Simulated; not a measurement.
In27As27F: single-point calculation (part 1 of 2)

In27As27F (defect cell, 55 atoms in the cell), computed with DFT PBE, scalar-relativistic, plane waves, PAW, spin-polarised.

The structure derives from an entry of the Crystallography Open Database.

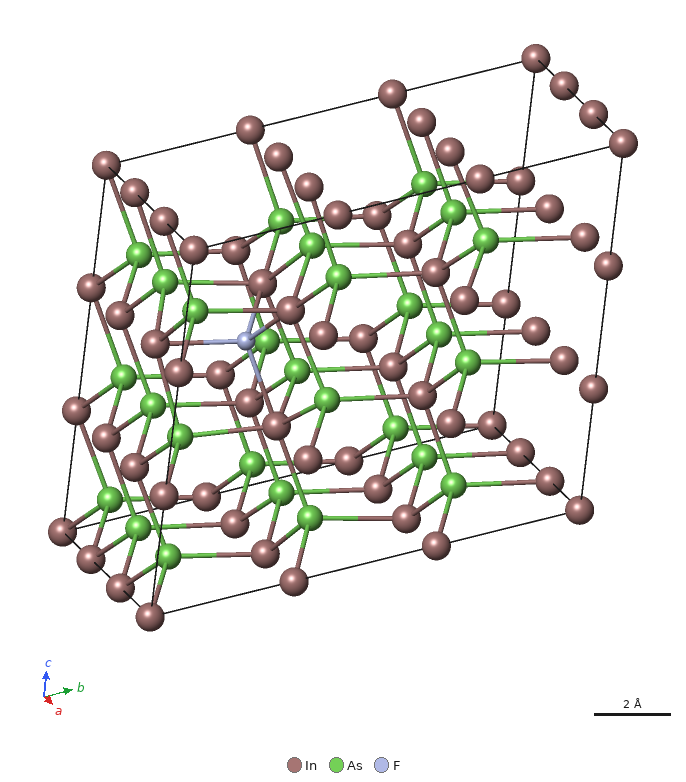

Figure 1. The structure as given in the input (ball-and-stick view of the cell of the calculation, seen slightly off an axis).

### Input file
```yaml
crystal:
  lattice:
    - [0.0, 9.054, 9.054]
    - [9.054, 0.0, 9.054]
    - [9.054, 9.054, 0.0]
  atoms:
    - { symbol: In, position: [-7.43299e-05, -0.0009154332, -0.0002928193] }
    - { symbol: In, position: [0.0028206887, -0.0028401125, 0.3314798143] }
    - { symbol: In, position: [0.0025416272, -0.0027070726, 0.6669086203] }
    - { symbol: In, position: [-0.002583721, 0.3349575805, -0.0027819631] }
    - { symbol: In, position: [0.0023236017, 0.3322555071, 0.3318175268] }
    - { symbol: In, position: [-0.0023483942, 0.3347793787, 0.6688522934] }
    - { symbol: In, position: [0.0001117376, 0.6655221599, -0.0001625806] }
    - { symbol: In, position: [0.000122576, 0.665285501, 0.3332314724] }
    - { symbol: In, position: [-0.0022398473, 0.6632987367, 0.6686329638] }
    - { symbol: In, position: [0.3317506423, -0.0027912151, 0.0024499941] }
    - { symbol: In, position: [0.3337712172, -0.0012231005, 0.3334669291] }
    - { symbol: In, position: [0.3319068154, -0.0031028248, 0.6673990457] }
    - { symbol: In, position: [0.3320961949, 0.3322498785, 0.0020118474] }
    - { symbol: In, position: [0.3320549904, 0.332493074, 0.3317569573] }
    - { symbol: In, position: [0.3471177753, 0.3265215029, 0.6622099893] }
    - { symbol: In, position: [0.3334989151, 0.6652834236, -0.0001600234] }
    - { symbol: In, position: [0.3323389055, 0.6671140677, 0.3320806565] }
    - { symbol: In, position: [0.3322863056, 0.6669113701, 0.6669200316] }
    - { symbol: In, position: [0.6671877679, -0.0026775824, 0.0021466095] }
    - { symbol: In, position: [0.6677029052, -0.0030915909, 0.3316080954] }
    - { symbol: In, position: [0.6623596089, 0.0123225045, 0.6618420793] }
    - { symbol: In, position: [0.6690916284, 0.3347652931, -0.0025733162] }
    - { symbol: In, position: [0.662480722, 0.3266127335, 0.3468997628] }
    - { symbol: In, position: [0.6626126297, 0.3271580031, 0.662335343] }
    - { symbol: In, position: [0.6688785537, 0.66335679, -0.0025457678] }
    - { symbol: In, position: [0.6671952944, 0.6669941939, 0.331968689] }
    - { symbol: In, position: [0.669062814, 0.663161316, 0.6687808787] }
    - { symbol: As, position: [0.0825221302, 0.0841056209, 0.0822357289] }
    - { symbol: As, position: [0.083345654, 0.0820257062, 0.4165568309] }
    - { symbol: As, position: [0.0825894906, 0.0839144781, 0.7496042111] }
    - { symbol: As, position: [0.0826365009, 0.4154166061, 0.0823871082] }
    - { symbol: As, position: [0.082637074, 0.4151662371, 0.4179815724] }
    - { symbol: As, position: [0.0906661236, 0.4133936192, 0.7472285162] }
    - { symbol: As, position: [0.0834012271, 0.7490086205, 0.0831465825] }
    - { symbol: As, position: [0.0830227993, 0.7478629107, 0.4179111515] }
    - { symbol: As, position: [0.082855297, 0.7479916619, 0.7496332238] }
    - { symbol: As, position: [0.4168236773, 0.0820184408, 0.0830307271] }
    - { symbol: As, position: [0.4172625423, 0.0821331336, 0.4169667873] }
    - { symbol: As, position: [0.4125265153, 0.0768381624, 0.7546269983] }
    - { symbol: As, position: [0.4182238932, 0.4151730885, 0.0823576427] }
    - { symbol: As, position: [0.4125677106, 0.4191730678, 0.4123362606] }
    - { symbol: As, position: [0.4126300304, 0.4189696554, 0.7540045828] }
    - { symbol: As, position: [0.4181508457, 0.747885229, 0.0827454417] }
    - { symbol: As, position: [0.4169667877, 0.7481617615, 0.4166858705] }
    - { symbol: As, position: [0.4182128423, 0.7476054828, 0.7496947017] }
    - { symbol: As, position: [0.749826428, 0.0839057732, 0.0822918894] }
    - { symbol: As, position: [0.7549937967, 0.0769800781, 0.4120148651] }
    - { symbol: As, position: [0.7546130349, 0.0774304045, 0.7542202861] }
    - { symbol: As, position: [0.74740186, 0.4134719136, 0.090437324] }
    - { symbol: As, position: [0.7543030873, 0.4190531912, 0.4123932743] }
    - { symbol: As, position: [0.7476116151, 0.4132111719, 0.7473987714] }
    - { symbol: As, position: [0.7498887708, 0.7480130704, 0.0825564147] }
    - { symbol: As, position: [0.749967874, 0.7476229266, 0.417945619] }
    - { symbol: As, position: [0.7476932059, 0.7559221179, 0.7473931781] }
    - { symbol: F, position: [0.5835849213, 0.2475772212, 0.583192317] }
magnetization:
  spin_polarized: true
basis:
  ecutwfc: 420
  fft_grid_basis: typed
kpoints:
  mp_grid: { grid: [1, 1, 1] }
hamiltonian:
  xc: pbe
  pseudopotentials: { kind: paw }
scf:
  occupations: { method: gaussian, width: 0.05 }
  n_extra_bands: 20
output:
  forces: true
  stress: false
  eigenvalues: true
  bader: false
  write_density: false
  volumetric_format: npy
  populations: true
  band_densities:
    - { e_range: [-0.25, 0.25] }
    - { e_range: [-1.2, 0.0] }
    - { e_range: [0.0, 1.2] }
    - { e_range: [-0.2, 0.03] }
    - { e_range: [-0.87, -0.68] }
    - { e_range: [1.05, 1.21] }
    - { e_range: [-1.46, -1.39] }
  dos:
    e_range: [-30, 8]
    de: 0.02
    method: { smearing: { sigma: 0.03, scheme: gaussian } }
    projected: { site_lists: { As: [As], F: [F], In: [In] } }
checkpoint:
  read: start.run
  write: ck
  compress: false
  write_wavefunctions: false
  write_every: 100000
```

Run on 8 threads of Arm Neoverse V1, 24 GiB of memory available, shared host.

Command:
```bash
dft run input.yaml --threads 8 --pin off --max-ram 16384MiB --backend cpu --events-out ev --progress --plain --runs-dir out
```

### Output
```
Warning: checkpoint.read: spin seed differs: saved fe6d44d3e85c…, current 3837859d049a…; the loaded state replaces the seed-built initial guess (but the starting_ns of a DFT+U solve that opens without the state's occupation matrices), so the run may converge into the producing seed's basin, or, where the symmetry group that follows from this deck's starting moments and starting_ns does not hold the saved magnetisation, lose that magnetisation at its first build. Where atoms have moved since the state was saved, this difference can also decide whether moments are moved with them. A self-consistent run of this deck without the state starts from its starting moments and, under a DFT+U term, its starting_ns
scf.n_extra_bands = 20 over 382 filled bands (N_el = 763.0): the run solves 402 bands
Engine: dft, aarch64-unknown-linux-gnu
Pseudopotentials: kind: paw
Pseudopotential: In, paw, valence charge 13, recommended cutoff 420 eV (normal), In.paw
Pseudopotential: As, paw, valence charge 15, recommended cutoff 420 eV (normal), As.paw
Pseudopotential: F, paw, valence charge 7, recommended cutoff 420 eV (normal), F.paw
Functional definition: PBE
  parameter kappa = 0.804
  parameter beta = 0.06672455060314922
  exchange = pbe_x(kappa = kappa, mu = beta*pi^2/3)
  correlation = pbe_c(beta = beta)
Crystal: 55 atoms, lattice volume = 1484.402 Å³
Basis set: ecut = 420 eV, 29003 PW (Γ), exchange–correlation on 180×180×180 points (8 copies of the dense FFT grid, shifted against one another)
Bands: 402, of which v1, the nominal top of the filled ones, is band 382 counted from 1 (381 counted from 0)
Symmetry: 1 space group operations
Space group: P1 (ITA 1), of the structure as read, at distance tolerance 1.1e-4 Å
k-points: 1
Non-local potential: In, projectors of the file, l = 0: 2, l = 1: 2, l = 2: 2, l = 3: 2
Non-local potential: As, projectors of the file, l = 0: 2, l = 1: 2, l = 2: 3, l = 3: 1
Non-local potential: F, projectors of the file, l = 0: 2, l = 1: 2, l = 2: 1
PAW form: soft (Blöchl's): semilocal exchange-correlation on the pseudo side does not see the compensation charge
PAW one-centre angular grid: In, 590 points (default); XC on 64 Gauss nodes
PAW one-centre angular grid: As, 590 points (default); XC on 64 Gauss nodes
PAW one-centre angular grid: F, 110 points (default); XC on 64 Gauss nodes
Initial density: read from a saved state, or passed on in memory by an earlier SCF of this step, an earlier step, the calling program or the single point that the run made first
Stability of the state it starts from, as read at its close in the collinear treatment: not read negative (Ritz values of 1 − χ₀K, real part plus size of imaginary part, from 0.057 to 0.18, by its mixing steps under no symmetry); its run was given moments
Initial wavefunctions: pseudopotential atomic-orbital guess
Functional: x = pbe(κ = 0.804, μ = 0.2195149727645171), c = pbe(β = 0.06672455060314922)
iter 1 solved again at ethr=1.35e-8 eV; its pass at ethr=3.10e-3 eV (dr2=1.03e-4 eV) is discarded
SCF iter   1: F=—  HF=-283064.887998 eV  |F-HF|=—  |Δ(HF+E_count)|=         —  Δρ=2.80e-6 (↑2.80e-6 ↓2.67e-6)  dr2=5.40e-8  dr2_m=8.59e-8  M=0.073 μB ∫|m|=0.077 μB  β_m=0.30  ethr=1.35e-8  ⟨swp⟩=3.0  Hψ=5224  notcnv=0
preconditioner: auto → Kerker (q_TF=auto, 2.442 Å⁻¹)  [metal: Δε(μ)=0.001 eV  Ē_g=11.617 eV  σ=0.050 eV  W_gap=0.01  n_scr=338 (ndim 8)  ℏωp=21.4 eV  f_vac=0.111  D(μ)=67.66/eV (n_scr^D=608)]
spin=Collinear: Kerker preconditioning applied to the charge; magnetization (m = ρ↑ − ρ↓) channel mixes plain (no charge-response kernel on spin).
SCF iter   2: F=—  HF=-283064.888765 eV  |F-HF|=—  |Δ(HF+E_count)|=   7.68e-4  Δρ=2.56e-6 (↑2.56e-6 ↓2.45e-6)  dr2=1.36e-8  dr2_m=8.36e-8  M=0.071 μB ∫|m|=0.076 μB  β_m=0.65  ethr=7.08e-12  ⟨swp⟩=7.0  Hψ=2764  notcnv=0
SCF iter   3: F=-283064.888766 eV  HF=-283064.888766 eV  |F-HF|=1.02e-7  |Δ(HF+E_count)|=   2.31e-7  Δρ=2.39e-6 (↑2.39e-6 ↓2.35e-6)  dr2=7.44e-9  dr2_m=7.51e-8  M=0.068 μB ∫|m|=0.072 μB  ethr=1.78e-12  ⟨swp⟩=1.0  Hψ=2379  notcnv=0
SCF 1 converged in 3 iterations: F = -283064.888766 eV  dr2 = 7.44e-9
  greatest PAW one-centre occupation: 0.999 electrons in one spin orbital (limit 2), on the As atom at site 40 (counted from 0), in its partial waves of l = 2
NSCF: frozen V_eff on 1 k-points
SCF converged after 3 iterations
Magnetization: 0.0678 μB (381.5339 up, 381.4661 down)
Absolute magnetization: 0.0717 μB (∫|ρ↑−ρ↓|, with the PAW one-centre terms)
Spin contamination: 0.0000 ħ² per cell (⟨S²⟩ above its minimum at these occupations)
Per-site moments (μB) at R_I (Å): [(9.726742547652068e-5, 1.0784645809885316), (0.00012280025811374577, 1.068998139754504), (0.0001231346868480266, 1.0694172687333245), (0.00011461286506844897, 1.079046018276363), (0.00012403498615584007, 1.0697664134066616), (0.00011442212999082387, 1.0790670655875885), (9.708160845781545e-5, 1.0785038826785829), (9.708995238115196e-5, 1.078504158618139), (0.00011428923852968413, 1.0786226223607047), (0.0001229040988694348, 1.0689789819528097), (0.00010457849805611446, 1.0796350134402373), (0.000123014150101248, 1.0688115847527166), (0.00012406460587455483, 1.0697035474306489), (0.00012362277482625203, 1.0686921201038933), (0.00012801039227782322, 1.019776661427459), (9.715949747736476e-5, 1.078559399387049), (0.00012316875385834283, 1.0694834407855138), (0.0001232998621253324, 1.0694529410609395), (0.00012309364155775815, 1.0694179434354676), (0.00012291407156174818, 1.0687335293087685), (0.000125891336920198, 1.014550571326793), (0.00011446295792238957, 1.0791622544413608), (0.00012770592715949963, 1.0190244092493115), (0.00012967106094866673, 1.0253156760156998), (0.00011427061595792639, 1.0785510468386565), (0.0001231555652305133, 1.0694518216474693), (0.00011415000817885857, 1.078791102751096), (0.0013688831233150582, 1.0749763848695435), (0.0013266506836900518, 1.0791832153532008), (0.0013728548160590007, 1.0753559047222236), (0.0013755903339286164, 1.0757835765162524), (0.0013766588958646693, 1.0756099085811492), (0.0015835197764752348, 1.0786226223607047), (0.0012775060917364243, 1.0784645809885316), (0.0013680640429789017, 1.0752325526297914), (0.0013696999064899153, 1.0752395196691664), (0.0013271755502371572, 1.079190398846157), (0.0013309402704560895, 1.0796350134402373), (0.001509838249437503, 1.0688115847527166), (0.0013765558184401431, 1.075643740565033), (0.0015141469117312773, 1.0686921201038933), (0.0015142825482545076, 1.0694529410609395), (0.0013693841606523683, 1.075342580354146), (0.0013258820481918854, 1.0791712976390144), (0.00137088024807792, 1.0751906149855837), (0.0013723365619806819, 1.0753472103665993), (0.0015085063244625581, 1.0687335293087685), (0.001510231306591448, 1.0694172687333245), (0.00158397531355546, 1.0785510468386565), (0.0015142764470093787, 1.0694518216474693), (0.0015786601002877566, 1.078791102751096), (0.00136980344628646, 1.0752684545250275), (0.0013701527186341129, 1.0751656994972263), (0.0015854350133229582, 1.0790135675019208), (2.9056164206964213e-5, 1.014550571326793)]
Free energy (F): -283064.888766 eV
Harris-Foulkes:  -283064.888766 eV  (|F-HF|=1.02e-7)
Internal energy: -283064.804181 eV  (E = F + TS)
E sigma→0 (E₀):  -283064.846473 eV
Entropy (-TS):   -0.084585 eV (-1.538 meV/atom)
Fermi energy:    8.059684 eV
--- Per-component energies (eV) ---
  E_band       = -8261.440438
  E_kinetic    = 9618.650798
  E_local      = -88825.212980  (includes V_loc(G=0)·N_el)
  E_nonlocal   = -8111.713799
  E_hartree    = 43014.282230
  E_xc         = -8043.505606
  E_vxc        = -4940.684929  (∫ρ·V_xc dr)
  E_paw        = -161958.651546  (= ΣΔE_a)
  E_vpaw       = -2031.053834  (= ΣTr[D̂ρ^β])
  E_aug_tail   = 0.002993  (compensation charges beyond the density's cutoff)
  E_ewald      = -68758.656270
  E_smearing   = -0.084585  (= −TS)
  E_closure    = -0.000000  (closes the sum)
  Σ components = -283064.888766   (vs F -283064.888766, Δ=0.00e0)
```

Run time: the run behind this (55 atoms in its input, 3 SCF iterations) took 51 s on 8 threads of Arm Neoverse V1. The machine was shared, and the program was a development build.
